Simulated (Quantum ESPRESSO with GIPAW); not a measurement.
# Chemical-shift anisotropy of ¹³C in C₅H₈O₃

C₅H₈O₃, monoclinic, space group C2/c (No. 15). The magnetic shielding tensors come from a GIPAW calculation (PBEsol, Quantum ESPRESSO), after the atoms had been relaxed in the given cell. A straight line, fitted to 6 measured shifts of other solids with a scatter of 0.8 ppm, turns shielding into shift; the zero is tetramethylsilane. The plot shows what one of the C sites, C(3), would give in a powder that doesn't spin, from the shielding tensor alone; couplings to other nuclei are left out, and 2.5 ppm of broadening is added.

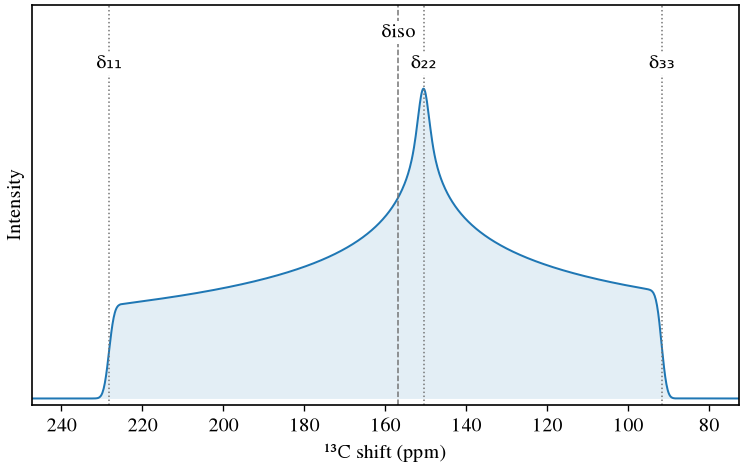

C(3) has three O at 1.22 to 1.34 Å. The pattern's two ends give δ₁₁ = 228.2 ppm and δ₃₃ = 91.7 ppm, its peak δ₂₂ = 150.5 ppm. The span is 136.5 ppm and the skew −0.14. Fast spinning at the magic angle would gather all this into one line at the mean, 156.8 ppm. The middle direction (δ₂₂) stands at right angles to the plane of the three O neighbours.

Measured cost of this study's runs, whether or not they are used above (PBEsol, H8C5O3, 32 atoms, k-mesh 3×3×2, cutoff 55 Ry), all on 4 MPI ranks of Arm Neoverse V1, shared host:

| program | run | wall time |
| --- | --- | --- |
| Quantum ESPRESSO's pw.x | SCF | 2.2 min |
| Quantum ESPRESSO's gipaw.x | NMR shieldings | 18 min |

Each time is that of one step. Some steps read the files of earlier runs, which need not all be listed here.

[This study's Quantum ESPRESSO runs used a patched development version (8.0dev).]
